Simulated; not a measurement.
## Run report: NaHS₂, single-point calculation

NaHS₂, computed with RKS B3LYP-D4/def2-TZVPP.

The geometry comes from this level: PBE0-D4/def2-TZVP.

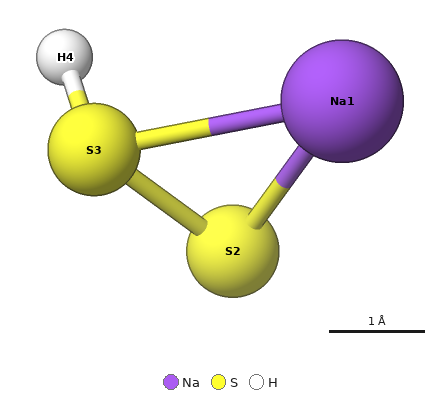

Fig. 1: The structure as given in the input (ball-and-stick view, seen at a tilt; atoms are numbered from 1 in the order of the input). Sticks mark near contacts.

## Input
```yaml
crystal:
  periodic: [false, false, false]
  atoms:
    - {symbol: Na, position_ang: [0.791620, 0.483535, 1.695857]}
    - {symbol: S, position_ang: [-1.022387, -0.856450, 0.591754]}
    - {symbol: S, position_ang: [-0.317568, 0.554468, -0.779255]}
    - {symbol: H, position_ang: [0.548333, -0.181553, -1.508355]}
basis:
  gaussian: {orbitals: def2-TZVPP}
hamiltonian: {xc: {name: B3LYP}, dispersion: d4}
```

Run on 2 threads of Arm Neoverse V2, 23 GiB of memory available, shared host.

Launched with:
```bash
dft run in.yaml --threads 2 --pin off --events-out ev --progress --plain --max-ram 4352MiB
```

## What the program printed
```
Functional definition: B3LYP
  name "B3LYP"
  cite "Stephens, Devlin, Chabalowski & Frisch, J. Phys. Chem. 98, 11623 (1994) doi:10.1021/j100096a001"
  cite "Becke, Phys. Rev. A 38, 3098 (1988) doi:10.1103/PhysRevA.38.3098"
  cite "Lee, Yang & Parr, Phys. Rev. B 37, 785 (1988) doi:10.1103/PhysRevB.37.785"
  cite "Vosko, Wilk & Nusair, Can. J. Phys. 58, 1200 (1980) doi:10.1139/p80-159"
  parameter a0 = 0.2
  parameter ax = 0.72
  parameter ac = 0.81
  exchange = (1 - a0 - ax)*slater_x + ax*b88_x + a0*exact_x
  correlation = (1 - ac)*vwn_rpa_c + ac*lyp_c
928 factors; their error is unknown
mean field evaluation 1: about -26104.5931 eV, gradient 2.4e1 eV
mean field evaluation 2: about -26100.9013 eV, gradient 4.1e1 eV
mean field evaluation 4: about -26106.3944 eV, gradient 2.6e0 eV
mean field evaluation 8: about -26106.4141 eV, gradient 4.2e-2 eV
mean field evaluation 16: about -26106.4482 eV, gradient 4.2e-5 eV
mean field -26106.44819299 eV, -959.3942755063 hartree, gradient 4.2e-5 eV, S^2 0.000000; 0 other end points of the search recorded, 0 dependent functions left out
reference -26106.44845556 eV, -959.3942851555 hartree; 22, 22 occupied and 108, 108 virtual orbitals, 928 factors
Total energy: -26106.60528720 eV, -959.4000486119 hartree
```

## Results in brief

- outcome: converged
- total energy: −26106.6053 eV
- mean-field energy: −26106.4485 eV
- dispersion energy: −0.1568 eV
- SCF solution under orbital rotations: stable
- wall time: 1.9 s (CPU time 3.7 s)
- peak memory: 0.32 GiB
